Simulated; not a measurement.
# Relaxation around an H interstitial in ZnS

An H interstitial in ZnS, a crystal with space group F4̄3m: neutral, in a supercell of 55 atoms whose total spin moment was set to 1 μB. The atoms were relaxed with r²SCAN.

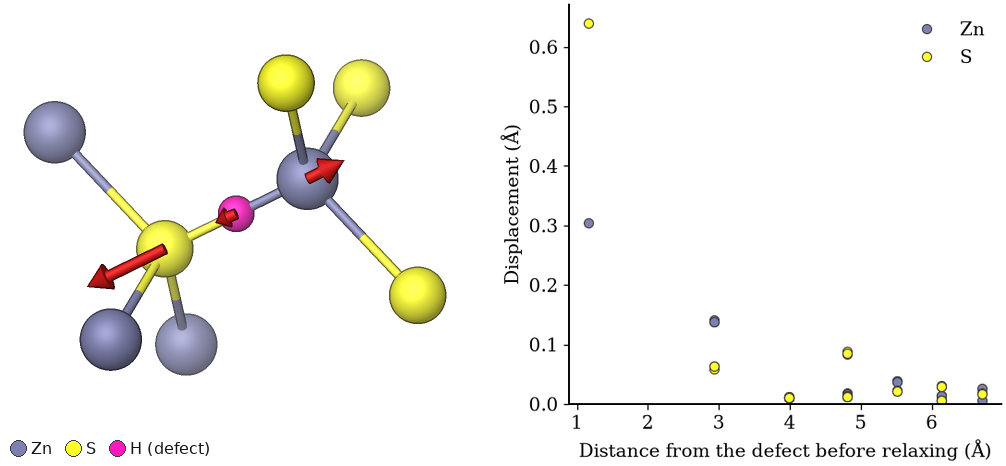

Left: the surroundings of the defect before relaxing, with arrows 2 times as long as the displacements. Right: how far each other atom moves.

The nearest neighbours of the H atom are one Zn and one S. Their distance from it grows from 1.17 to 1.64 Å on average. H itself leaves the site's centre by 0.17 Å. The largest displacement of another atom is 0.64 Å; beyond 5.7 Å, half the shortest distance between a defect and its periodic image, no atom moves by more than 0.04 Å.

Run time: 11 min on 4 threads of Arm Neoverse V1, shared host (relaxation of atoms, r2SCAN, spin-polarised, Zn27HS27, 55 atoms, k-mesh 1×1×1, cutoff 500 eV).
